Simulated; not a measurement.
# Vibrational spectrum of crystalline AlP

AlP in the cubic space group F4̄3m, with a = 5.508 Å. The plot shows phonons computed with PBE from force constants that density-functional perturbation theory gave on 4 × 4 × 4 wavevectors, at the computed lattice constants. The density of states beside it is slightly smoothed.

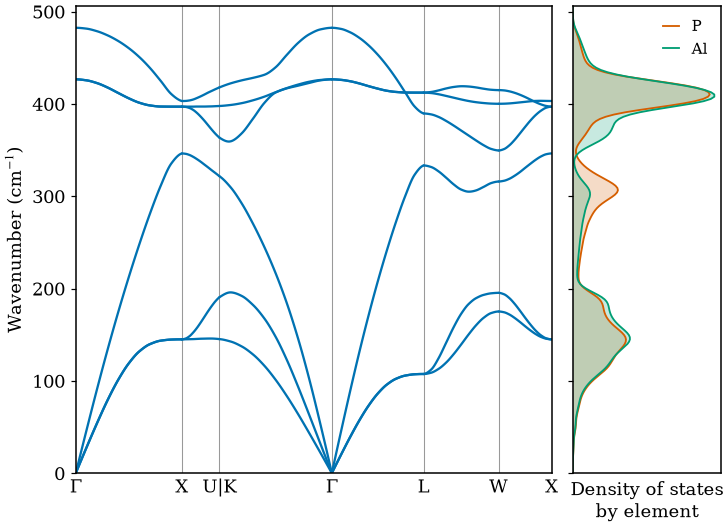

The primitive cell holds two atoms, which makes six branches: three acoustic ones and three optical ones. The top of the dispersion is 482 cm⁻¹, reached at Γ. The density of states peaks near 410 cm⁻¹; half of all modes lie below 345 cm⁻¹. Along Γ–X, for example, the two lowest branches coincide: they are the transverse acoustic pair, which reaches 145 cm⁻¹ at X. The slopes of the acoustic branches next to Γ give speeds of sound towards X of 4.5 km/s for the two transverse waves and 7.6 km/s for the longitudinal one. The LO–TO splitting is included. It puts the highest mode at Γ, approached from X, at 482 cm⁻¹; without it all modes there would lie at 427 cm⁻¹ or below.

Measured cost: 2.3 min on 2 threads of Intel Xeon Platinum 8375C at 2.90GHz (Ice Lake), shared host (DFPT phonons, PBE, AlP, 2 atoms, k-mesh 8×8×8, cutoff 420 eV, q-mesh 4×4×4).
